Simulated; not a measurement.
## Run report: GaSb, single-point calculation

The run: single-point calculation of GaSb (slab, 6 atoms in the cell). Method and program: DFT PBE, scalar-relativistic, plane waves, PAW, no spin polarisation.

The structure derives from an entry of the Crystallography Open Database. It belongs to a series of runs on one base structure; here: the slab alone at its places under the adsorbate. Figures and captions count atoms from 1; the log counts them from 0 in places.

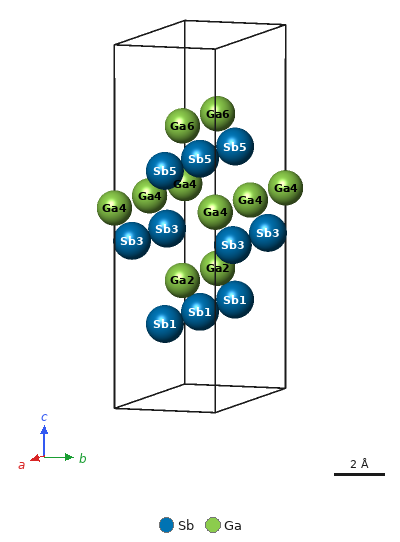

The structure as given in the input (spheres-only view of the 2 × 1 repeat of the cell, with the vacuum cut short, seen slightly off an axis; atoms are numbered from 1 in the order of the input). An atom can appear more than once, as a periodic image.

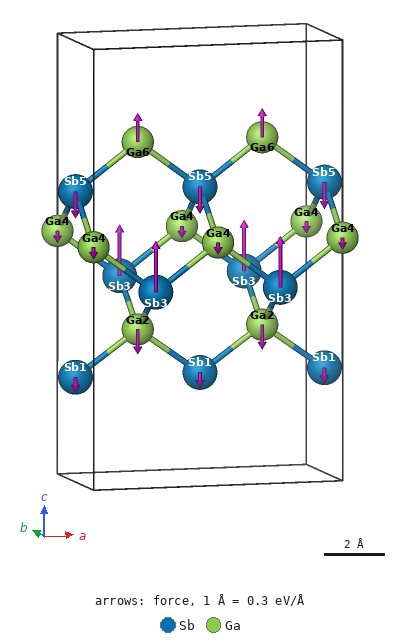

Forces on the atoms as pink arrows (ball-and-stick view of the 2 × 1 repeat of the cell, with the vacuum cut short, seen slightly off an axis; atoms are numbered from 1 in the order of the input). The largest act on Sb3 (0.52 eV/Å); Ga6 (0.30 eV/Å); Sb5 (0.28 eV/Å); Ga2 (0.26 eV/Å), among others. The geometry is not a stationary point of this energy.

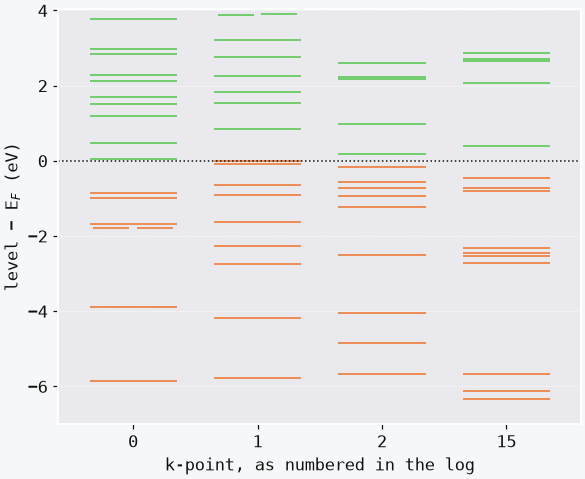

Kohn–Sham levels near the Fermi level (dotted) at the few k-points that the log prints; levels within 0.02 eV of each other stand side by side. The system is metallic on the full mesh.

The input and output of the run follow.

**Input**
```yaml
crystal:
  lattice:
    - [4.32607929, 0.0, 0.0]
    - [0.0, 4.32607929, 0.0]
    - [0.0, 0.0, 29.98750025]
  atoms:
    - { symbol: Sb, position: [0.0, 0.5, 0.3334722773] }
    - { symbol: Ga, position: [0.5, 0.5, 0.384476869] }
    - { symbol: Sb, position: [0.5, 0.0, 0.435481452] }
    - { symbol: Ga, position: [0.0, 0.0, 0.4885168251] }
    - { symbol: Sb, position: [0.0, 0.5, 0.5418398778] }
    - { symbol: Ga, position: [0.5, 0.5, 0.5948385073] }
basis:
  ecutwfc: 420.0
  fft_grid_basis: typed
kpoints:
  mp_grid: { grid: [6, 6, 1] }
hamiltonian:
  xc: pbe
  pseudopotentials: { kind: paw }
scf:
  occupations: { method: gaussian, width: 0.05 }
output:
  forces: true
  eigenvalues: true
  write_density: true
  volumetric_format: npy
efield:
  axis: 3
  dipole_correction: true
  ramp_width: 0.04
```

Run as:
```bash
dft run input.yaml --threads 4 --pin off --max-ram 8847MiB --backend cpu --events-out ev --progress --plain --runs-dir out
```

**The program's output**
```
Engine: dft, x86_64-unknown-linux-gnu
Pseudopotentials: kind: paw
Pseudopotential: Sb, paw, valence charge 15, recommended cutoff 420 eV (normal), Sb.paw
Pseudopotential: Ga, paw, valence charge 13, recommended cutoff 420 eV (normal), Ga.paw
Functional definition: PBE
  parameter kappa = 0.804
  parameter beta = 0.06672455060314922
  exchange = pbe_x(kappa = kappa, mu = beta*pi^2/3)
  correlation = pbe_c(beta = beta)
Crystal: 6 atoms, lattice volume = 561.215 Å³
Basis set: ecut = 420 eV, 10989 PW (Γ), exchange–correlation on 60×60×432 points (8 copies of the dense FFT grid, shifted against one another)
Bands: 51, of which v1, the nominal top of the filled ones, is band 42 counted from 1 (41 counted from 0)
Symmetry: 4 space group operations
Space group: Pmm2 (ITA 25), of the structure as read, at distance tolerance 8.2e-5 Å
k-points: 16 of 36
Non-local potential: Sb, projectors of the file, l = 0: 2, l = 1: 2, l = 2: 2, l = 3: 2
Non-local potential: Ga, projectors of the file, l = 0: 2, l = 1: 2, l = 2: 3, l = 3: 1
PAW form: soft (Blöchl's): semilocal exchange-correlation on the pseudo side does not see the compensation charge
PAW one-centre angular grid: Sb, 590 points (default); XC on 64 Gauss nodes
PAW one-centre angular grid: Ga, 590 points (default); XC on 64 Gauss nodes
Initial density: superposition of atomic densities (neutral atoms: chi_scale 0, normalization atom), corrected by the library's trained network
Initial wavefunctions: pseudopotential atomic-orbital guess
Functional: x = pbe(κ = 0.804, μ = 0.2195149727645171), c = pbe(β = 0.06672455060314922)
SCF iter   1: F=—  HF=-30801.017600 eV  |F-HF|=—  |Δ(HF+E_count)|=         —  Δρ=1.46e-3  dr2=8.22e-2  ethr=1.77e-3  p=0.084 e·Å  D=2.72e-2 V/Å  ΔV_dip=-0.82 eV  dr2_dipole=2.14e-2  V_vac-E_F(+/−)=4.44/5.25 eV  ⟨swp⟩=8.1  Hψ=3394  notcnv=0  defer=14
efield: sawtooth ramp at fractional position 0.9442 (placed from the atoms, in the widest stretch of the axis that holds none; the zero of the levels goes with the place), width 0.0400; the density the first Hamiltonian is built on has a dipole p = 0.084 e·Å; the dipole correction subtracts the counter field D = 2.72e-2 V/Å, which shifts the + side's vacuum level by -0.82 eV against the − side's; the planar-averaged density in the ramp window peaks in size at 2.8e-6 e/Å³
preconditioner: auto → LDOS  [metal: Δε(μ)=0.036 eV  Ē_g=13.099 eV  σ=0.050 eV  W_gap=0.36  n_scr=70 (ndim 8)  ℏωp=11.5 eV  f_vac=0.632  D(μ)=2.47/eV (n_scr^D=8)  β→1.0]
SCF iter   2: F=—  HF=-30801.013741 eV  |F-HF|=—  |Δ(HF+E_count)|=   3.86e-3  Δρ=1.03e-3  dr2=1.99e-2  ethr=9.79e-5  p=0.104 e·Å  D=3.35e-2 V/Å  ΔV_dip=-1.01 eV  dr2_dipole=4.76e-3  V_vac-E_F(+/−)=4.26/5.26 eV  ⟨swp⟩=3.4  Hψ=1581  notcnv=0  defer=48
SCF iter   3: F=—  HF=-30801.012074 eV  |F-HF|=—  |Δ(HF+E_count)|=   1.67e-3  Δρ=4.37e-4  dr2=2.64e-3  ethr=2.37e-5  p=0.098 e·Å  D=3.15e-2 V/Å  ΔV_dip=-0.94 eV  dr2_dipole=5.82e-4  V_vac-E_F(+/−)=4.32/5.27 eV  ⟨swp⟩=2.0  Hψ=1290  notcnv=0  defer=48
SCF iter   4: F=—  HF=-30801.011410 eV  |F-HF|=—  |Δ(HF+E_count)|=   6.65e-4  Δρ=1.21e-4  dr2=4.18e-4  ethr=3.14e-6  p=0.099 e·Å  D=3.20e-2 V/Å  ΔV_dip=-0.96 eV  dr2_dipole=1.32e-4  V_vac-E_F(+/−)=4.30/5.26 eV  ⟨swp⟩=2.0  Hψ=1195  notcnv=0  defer=48
SCF iter   5: F=—  HF=-30801.011400 eV  |F-HF|=—  |Δ(HF+E_count)|=   9.36e-6  Δρ=3.77e-5  dr2=1.26e-5  ethr=4.97e-7  p=0.100 e·Å  D=3.23e-2 V/Å  ΔV_dip=-0.97 eV  dr2_dipole=6.53e-7  V_vac-E_F(+/−)=4.30/5.26 eV  ⟨swp⟩=2.0  Hψ=1077  notcnv=0  defer=48
SCF iter   6: F=—  HF=-30801.011391 eV  |F-HF|=—  |Δ(HF+E_count)|=   9.13e-6  Δρ=1.23e-5  dr2=2.32e-6  ethr=1.50e-8  p=0.100 e·Å  D=3.23e-2 V/Å  ΔV_dip=-0.97 eV  dr2_dipole=5.21e-7  V_vac-E_F(+/−)=4.30/5.26 eV  ⟨swp⟩=2.0  Hψ=1423  notcnv=0  defer=48
SCF iter   7: F=—  HF=-30801.011392 eV  |F-HF|=—  |Δ(HF+E_count)|=   7.80e-7  Δρ=4.06e-6  dr2=1.73e-7  ethr=2.76e-9  p=0.100 e·Å  D=3.23e-2 V/Å  ΔV_dip=-0.97 eV  dr2_dipole=3.01e-9  V_vac-E_F(+/−)=4.30/5.26 eV  ⟨swp⟩=2.0  Hψ=1391  notcnv=0  defer=48
SCF iter   8: F=-30801.011392 eV  HF=-30801.011392 eV  |F-HF|=2.32e-8  |Δ(HF+E_count)|=   1.39e-7  Δρ=1.50e-6  dr2=4.89e-8  ethr=1.19e-10  p=0.100 e·Å  D=3.23e-2 V/Å  ΔV_dip=-0.97 eV  dr2_dipole=8.56e-9  V_vac-E_F(+/−)=4.30/5.26 eV  ⟨swp⟩=15.0  Hψ=3687  notcnv=0
SCF 1 converged in 8 iterations: F = -30801.011392 eV  dr2 = 4.89e-8
  greatest PAW one-centre occupation: 0.996 electrons in one spin orbital (limit 2), on the Sb atom at site 0 (counted from 0), in its partial waves of l = 2
SCF converged after 8 iterations
Free energy (F): -30801.011392 eV
Harris-Foulkes:  -30801.011392 eV  (|F-HF|=2.32e-8)
Internal energy: -30801.009241 eV  (E = F + TS)
E sigma→0 (E₀):  -30801.010316 eV
Entropy (-TS):   -0.002151 eV (-0.359 meV/atom)
Fermi energy:    -1.036164 eV
Dipole field:    D = 0.032344 V/Å  (p = 0.100315 e·Å, saw-weighted, corrected)
Work function:   Φ+ = 4.2954 eV   Φ− = 5.2653 eV
Levels:          The Fermi level and band energies are counted from a zero that moves with the ramp; work functions are not
--- Per-component energies (eV) ---
  E_band       = -1480.680313
  E_kinetic    = 963.137629
  E_local      = -92644.909145  (includes V_loc(G=0)·N_el)
  E_nonlocal   = 2355.528378
  E_hartree    = 45504.864039
  E_xc         = -619.556067
  E_vxc        = -457.876694  (∫ρ·V_xc dr)
  E_paw        = -19686.191905  (= ΣΔE_a)
  E_vpaw       = -2706.540452  (= ΣTr[D̂ρ^β])
  E_aug_tail   = -0.000347  (compensation charges beyond the density's cutoff)
  E_efield     = 0.001622  (sawtooth field / dipole correction)
  E_vefield    = 0.241196  (∫n·V_field dr)
  E_ewald      = 33326.116556
  E_smearing   = -0.002151  (= −TS)
  E_closure    = 0.000000  (closes the sum)
  Σ components = -30801.011392   (vs F -30801.011392, Δ=0.00e0)
--- Forces (eV/Å), atoms counted from 1 ---
  atom   1  Sb    -0.00000000     0.00000000    -0.15983720
  atom   2  Ga    -0.00000000     0.00000000    -0.25595787
  atom   3  Sb     0.00000000     0.00000000     0.51980820
  atom   4  Ga    -0.00000000     0.00000000    -0.12523236
  atom   5  Sb    -0.00000000     0.00000000    -0.27519019
  atom   6  Ga     0.00000000     0.00000000     0.29638608
  max |Σ_I F_I| component: 2.33e-5 eV/Å
--- Band table (eV; the first three rows and the last of 16) ---
  k-point 0: bands = ["-29.6179", "-29.6127", "-29.5939", "-29.5844", "-29.5833", "-29.5575", "-29.5494", "-29.5475", "-29.5458", "-29.5296", "-29.2570", "-29.2356", "-29.1971", "-29.1531", "-29.1349", "-15.8802", "-15.8288", "-15.8165", "-15.8125", "-15.8020", "-15.7856", "-15.7670", "-15.7607", "-15.7481", "-15.7414", "-15.4350", "-15.4294", "-15.3879", "-15.3718", "-15.3458", "-11.7791", "-10.9680", "-9.6867", "-6.8956", "-4.9153", "-2.8273", "-2.8108", "-2.7269", "-2.0283", "-1.8826", "-0.9972", "-0.5759", "0.1632", "0.4638", "0.6478", "1.0818", "1.2562", "1.7976", "1.9266", "2.7282", "3.1337"]
  k-point 1: bands = ["-29.6183", "-29.6122", "-29.5938", "-29.5841", "-29.5833", "-29.5579", "-29.5496", "-29.5468", "-29.5448", "-29.5298", "-29.2562", "-29.2358", "-29.1973", "-29.1531", "-29.1349", "-15.8793", "-15.8294", "-15.8163", "-15.8131", "-15.8019", "-15.7850", "-15.7667", "-15.7617", "-15.7483", "-15.7414", "-15.4432", "-15.4214", "-15.3876", "-15.3716", "-15.3469", "-11.6056", "-10.8373", "-9.6836", "-6.8078", "-5.2058", "-3.7853", "-3.3035", "-2.6764", "-1.9374", "-1.6686", "-1.1324", "-1.0312", "-0.2020", "0.4997", "0.7974", "1.2285", "1.7133", "2.1744", "2.8517", "2.8577", "3.2828"]
  k-point 2: bands = ["-29.6190", "-29.6111", "-29.5938", "-29.5836", "-29.5834", "-29.5587", "-29.5501", "-29.5454", "-29.5429", "-29.5303", "-29.2546", "-29.2361", "-29.1977", "-29.1530", "-29.1347", "-15.8780", "-15.8302", "-15.8195", "-15.8143", "-15.7983", "-15.7837", "-15.7663", "-15.7638", "-15.7487", "-15.7413", "-15.4529", "-15.4120", "-15.3870", "-15.3712", "-15.3491", "-11.1305", "-10.5476", "-9.7871", "-6.6967", "-5.8768", "-5.0788", "-3.5349", "-2.2717", "-1.9721", "-1.7488", "-1.6066", "-1.1962", "-0.8524", "-0.0689", "1.1428", "1.1821", "1.5623", "3.1474", "3.3284", "3.6485", "3.9459"]
  k-point 15: bands = ["-29.6194", "-29.6099", "-29.5952", "-29.5846", "-29.5787", "-29.5589", "-29.5514", "-29.5416", "-29.5404", "-29.5316", "-29.2514", "-29.2373", "-29.1978", "-29.1545", "-29.1320", "-15.8591", "-15.8401", "-15.8293", "-15.8196", "-15.8081", "-15.7803", "-15.7710", "-15.7572", "-15.7556", "-15.7277", "-15.4522", "-15.4104", "-15.4002", "-15.3559", "-15.3510", "-9.7584", "-9.6875", "-8.8816", "-7.3677", "-7.1692", "-6.7202", "-3.7575", "-3.5631", "-3.4766", "-3.3660", "-1.8409", "-1.7647", "-1.5042", "-0.6480", "1.0351", "1.6167", "1.6833", "1.8421", "3.8488", "3.9046", "4.0239"]
```

**Summary**

| quantity | value |
| --- | --- |
| outcome | converged |
| electrons treated | 84 |
| free energy | −30801.0114 eV |
| work function, top face | 4.30 eV |
| work function, bottom face | 5.27 eV |
| Fermi energy | −1.036 eV |
| gap on the k-point mesh | none (metallic) |
| work function (upper face) | 4.30 eV |
| largest force (length of the vector) | 0.520 eV/Å |
| hardware | 4 threads of AMD EPYC (Zen 3), 32 GiB of memory available, shared host |
| wall time | 7.1 s (CPU time 27 s) |
| peak memory | 1.1 GiB |
